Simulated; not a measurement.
Run report: Cu2O3, single-point calculation (part 1 of 3)

- system: Cu2O3 (10 atoms in the cell)
- method: DFT r2SCAN+U, scalar-relativistic, plane waves, PAW, Ueff = 4 eV on Cu d, spin-polarised

The structure derives from a Materials Project entry. Figures and captions count atoms from 1; the log counts them from 0 in places.

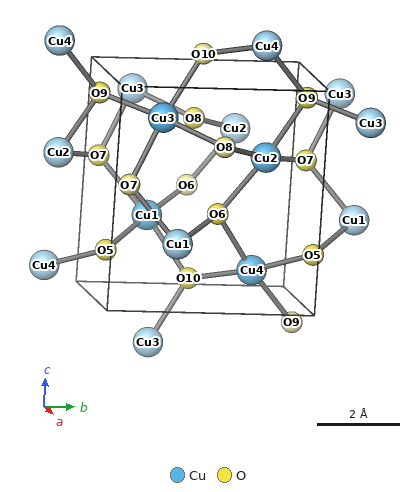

Figure 1. The input geometry (ball-and-stick view of the reduced cell, seen slightly off an axis; neighbours outside the cell are drawn fainter; atoms are numbered from 1 in the order of the input). An atom can appear more than once, as a periodic image. Near neighbours in the periodic cell (some may lie outside the picture): Cu has 4 O at 1.79 to 1.88 Å; O has 2 Cu at 1.79 to 1.80 Å; O has 3 Cu at 1.85 to 1.88 Å.

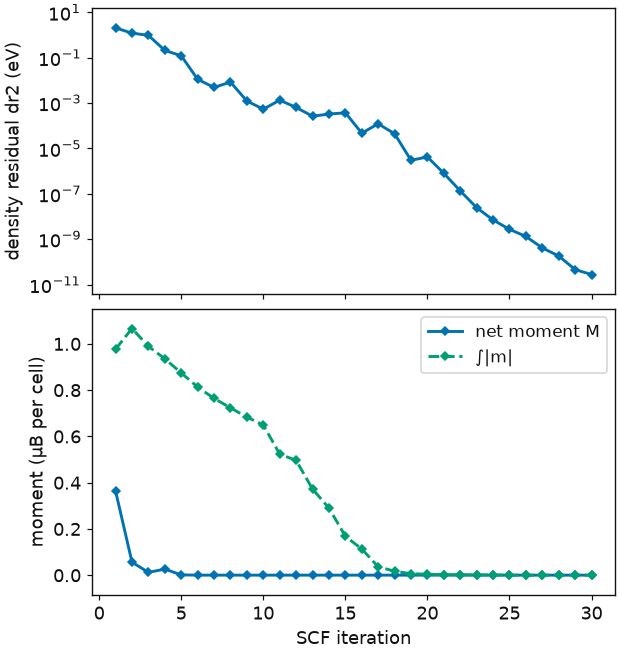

Figure 2. Convergence of the self-consistent field: density residual dr2 and magnetic moment against the SCF iteration. The residual falls unevenly and jumps up by a factor of two or more 2 times on the way down. The net moment goes from 0.4 to 0.0 μB per cell, and ∫|m| falls to zero.

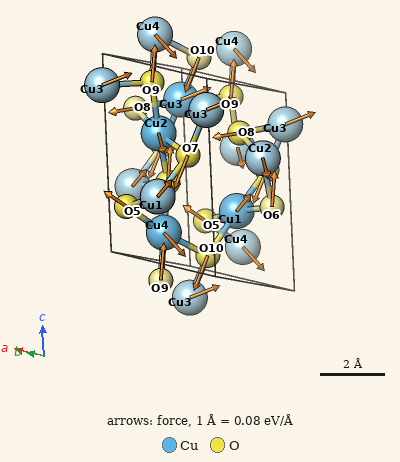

Figure 3. Forces on the atoms as orange arrows (ball-and-stick view of the reduced cell, seen at an oblique angle; neighbours outside the cell are drawn fainter; atoms are numbered from 1 in the order of the input). The largest act on O9, O10 (0.10 eV/Å); O6, O7 (0.09 eV/Å); Cu3, Cu4 (0.08 eV/Å); O5, O8 (0.08 eV/Å), among others. The geometry is not a stationary point of this energy.

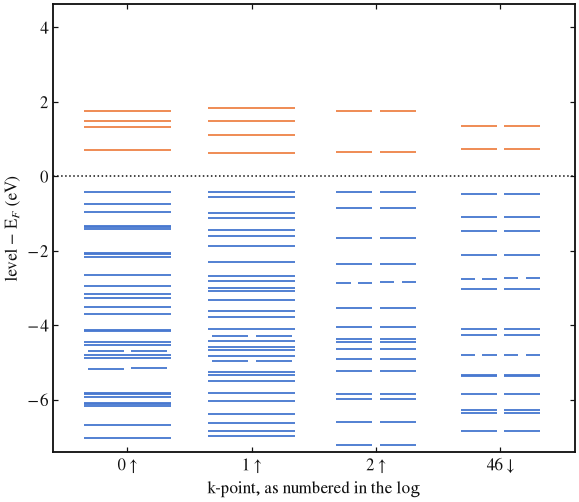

Figure 4. Kohn–Sham levels near the Fermi level (dotted) at the few k-points that the log prints; levels within 0.02 eV of each other stand side by side. Among these points the highest filled and lowest empty levels are 1.03 eV apart; the gap on the full mesh, 0.47 eV, has an edge at a point that isn't printed.

The input and output of the run follow.

## Input
```yaml
crystal:
  lattice:
    - [1.702711758, -5.9716372305, 0.0]
    - [1.702711758, 5.9716372305, 0.0]
    - [-1.6964385785, 0.0, 4.8023628964]
  atoms:
    - { symbol: Cu, position: [0.33358397, 0.67744775, 0.2671695], spin: 1.0 }
    - { symbol: Cu, position: [0.67744775, 0.33358397, 0.7671695], spin: 1.0 }
    - { symbol: Cu, position: [0.31540829, 0.15956471, 0.23276091], spin: 1.0 }
    - { symbol: Cu, position: [0.15956471, 0.31540829, 0.73276091], spin: 1.0 }
    - { symbol: O, position: [0.91693662, 0.16642981, 0.00010614] }
    - { symbol: O, position: [0.81395022, 0.22715632, 0.53709697] }
    - { symbol: O, position: [0.22715632, 0.81395022, 0.03709697] }
    - { symbol: O, position: [0.16642981, 0.91693662, 0.50010614] }
    - { symbol: O, position: [0.52686089, 0.44013719, 0.96275922] }
    - { symbol: O, position: [0.44013719, 0.52686089, 0.46275922] }
basis:
  ecutwfc: 500
kpoints:
  mp_grid: { grid: [6, 6, 4] }
hamiltonian:
  xc: r2scan
  hubbard: { sites: [{ species: Cu, l: d, u_eff: 4.0 }] }
scf:
  occupations: { method: gaussian, width: 0.1 }
  lower_state_search: "off"
output:
  forces: true
  stress: true
  eigenvalues: true
  populations: true
magnetization:
  spin_polarized: true
```

Command:
```bash
dft run input.yaml --threads 2 --pin off --max-ram 5120MiB --backend cpu --events-out ev --progress --plain --runs-dir out
```

## Log
```
Cu: projections on atomic orbitals take those of the free atom [Ne] 3s2 3p6 3d10 4s1, of charge +0.00 (hamiltonian.pseudopotentials.projection_atoms); the dataset's partial waves leave at most 2.0e-6 of an orbital's norm unspanned inside its sphere
O: projections on atomic orbitals take those of the free atom [He] 2s2 2p4, of charge +0.00 (hamiltonian.pseudopotentials.projection_atoms); the dataset's partial waves leave at most 1.9e-8 of an orbital's norm unspanned inside its sphere
Engine: dft, aarch64-unknown-linux-gnu
Pseudopotentials: kind: paw
Pseudopotential: Cu, paw, valence charge 19, recommended cutoff 500 eV (meta_gga), Cu.paw
Pseudopotential: O, paw, valence charge 6, recommended cutoff 500 eV (meta_gga), O.paw
Functional definition: r2SCAN
  parameter k0 = 0.174
  parameter k1 = 0.065
  parameter a1 = 4.9479
  exchange = r2scan_x(k0 = k0, k1 = k1, a1 = a1)
  correlation = r2scan_c
Crystal: 10 atoms, lattice volume = 97.661 Å³
Basis set: ecut = 500 eV, 2491 PW (Γ), exchange–correlation on 192×192×160 points (64 copies of the dense FFT grid, shifted against one another)
Bands: 70, of which v1, the nominal top of the filled ones, is band 56 counted from 1 (55 counted from 0)
Symmetry: 2 space group operations
Space group: Cc (ITA 9), of the structure as read, at distance tolerance 4.6e-5 Å
Magnetic group: BNS 9.37 (UNI 44), of the structure as read, at distance tolerance 4.6e-5 Å
k-points: 47 of 144 (time reversal used)
Non-local potential: Cu, projectors of the file, l = 0: 3, l = 1: 2, l = 2: 3, l = 3: 1
Non-local potential: O, projectors of the file, l = 0: 2, l = 1: 2, l = 2: 1
PAW form: soft (Blöchl's): semilocal exchange-correlation on the pseudo side does not see the compensation charge
PAW frozen core: Cu, regenerated for the run's functional (the file was generated under x = pbe(κ = 0.804, μ = 0.2195149727645171), c = pbe(β = 0.06672455060314922))
PAW frozen core: O, regenerated for the run's functional (the file was generated under x = pbe(κ = 0.804, μ = 0.2195149727645171), c = pbe(β = 0.06672455060314922))
PAW one-centre angular grid: Cu, 590 points (default); XC on 160 Gauss nodes
PAW one-centre angular grid: O, 302 points (default); XC on 160 Gauss nodes
Initial density: superposition of atomic densities (chi_scale 0.1, normalization cell, long waves kept (reshape's long-wave potential 0.00 eV rms))
Starting moments: Σ|m| = 4 μB on 4 of 10 sites
Initial wavefunctions: pseudopotential atomic-orbital guess
Functional: x = r2scan, c = r2scan; τ floored in thin density (d = 2e-4 eV/Å³)
iter 1 solved again at ethr=1.80e-3 eV; its pass at ethr=3.10e-3 eV (dr2=2.01e0 eV) is discarded
```
